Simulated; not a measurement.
# Single-point calculation, with input and output: B2Si

The run: single-point calculation of B2Si. Method and program: RKS wB97M-V/def2-TZVPP.

Some settings of this run were made unusual or wrong on purpose. The geometry comes from this level: r2SCAN-D4/def2-TZVP.

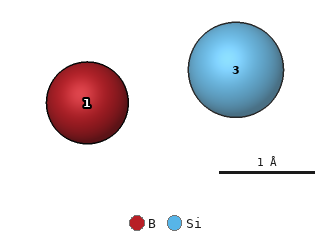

Fig. 1: The input geometry (ball-and-stick view, seen at a tilt; atoms are numbered from 1 in the order of the input).

**Input file**
```yaml
crystal:
  periodic: [false, false, false]
  atoms:
    - {symbol: B, position_ang: [-0.015739, 1.106646, 0.315919]}
    - {symbol: B, position_ang: [0.606239, -1.248828, 0.417791]}
    - {symbol: Si, position_ang: [0.556239, -1.248828, 0.417791]}
basis:
  gaussian: {orbitals: def2-TZVPP, fitting: {mean_field: def2-universal-jkfit}, point_charges: [{charge: 0.50, position_ang: [4.775, 0.147, -0.280]}]}
hamiltonian: {xc: {name: wB97M-V}}
```

Machine: 4 threads of Arm Neoverse N1, 23 GiB of memory available, shared host.

Run as:
```bash
dft run in.yaml --threads 4 --pin off --events-out ev --progress --plain --max-ram 3916MiB
```

**Output**
```
Functional definition: wB97M-V
  name "wB97M-V"
  cite "Mardirossian & Head-Gordon, J. Chem. Phys. 144, 214110 (2016) doi:10.1063/1.4952647"
  cite "Becke, J. Chem. Phys. 107, 8554 (1997) doi:10.1063/1.475007"
  cite "Vydrov & Van Voorhis, J. Chem. Phys. 133, 244103 (2010) doi:10.1063/1.3521275"
  # Of w^i u^j: cxij and so on, Table III.
  parameter omega = 0.3/bohr
  parameter cx = 0.15
  parameter cx01 = 1.007
  parameter cx10 = 0.259
  parameter css00 = 0.443
  parameter css04 = -1.437
  parameter css10 = -4.535
  parameter css20 = -3.390
  parameter css43 = 4.278
  parameter cos00 = 1.000
  parameter cos10 = 1.358
  parameter cos20 = 2.924
  parameter cos21 = -8.812
  parameter cos60 = -1.390
  parameter cos61 = 9.142
  parameter b = 6.0
  parameter c = 0.01
  gx(w, u) = 1 - cx + cx01*u + cx10*w
  gss(w, u) = css00 + css04*u^4 + css10*w + css20*w^2 + css43*w^4*u^3
  gos(w, u) = cos00 + cos10*w + (cos20 + cos21*u)*w^2 + (cos60 + cos61*u)*w^6
  exchange = spin_sum(e_x_unif_sr(omega)*gx(b97_w, b97_u_x)) + cx*exact_x_sr(omega) + exact_x_lr(omega)
  correlation = spin_sum(e_c_pw_mod_same_spin*gss(b97_w, b97_u_same))
      + integral(e_c_pw_mod_opposite_spin*gos(b97_w_opposite, b97_u_opposite)) + vv10(b, c)
278 factors; integrals over basis functions are off by at most 8.4e-1 eV
278 factors; integrals over basis functions are off by at most 2.5e-4 eV
mean field evaluation 1: about 5376.5157 eV, gradient 1.6e2 eV
mean field evaluation 2: about 5429.6794 eV, gradient 2.0e2 eV
mean field evaluation 4: about 5339.7013 eV, gradient 1.5e1 eV
mean field evaluation 8: about 5338.9104 eV, gradient 2.3e-1 eV
mean field evaluation 16: about 5337.1851 eV, gradient 1.7e-2 eV
mean field evaluation 32: about 5337.2972 eV, gradient 1.8e0 eV
mean field 5337.18495769 eV, 196.1379295212 hartree, gradient 2.7e-5 eV, S^2 0.000000; 4 other end points of the search recorded, 0 dependent functions left out
reference 5337.18492209 eV, 196.1379282130 hartree; 12, 12 occupied and 92, 92 virtual orbitals, 278 factors
Total energy: 5337.18492209 eV, 196.1379282130 hartree
```

**Outcome**

```csv
quantity,value
outcome,converged
total energy,5337.1849 eV
SCF solution under orbital rotations,stable
wall time,20 s (CPU time 74 s)
peak memory,0.23 GiB
```

This input holds a deliberate fault: two atoms are placed far too close. The program still converged, but the numbers can't be taken as results for the intended system.
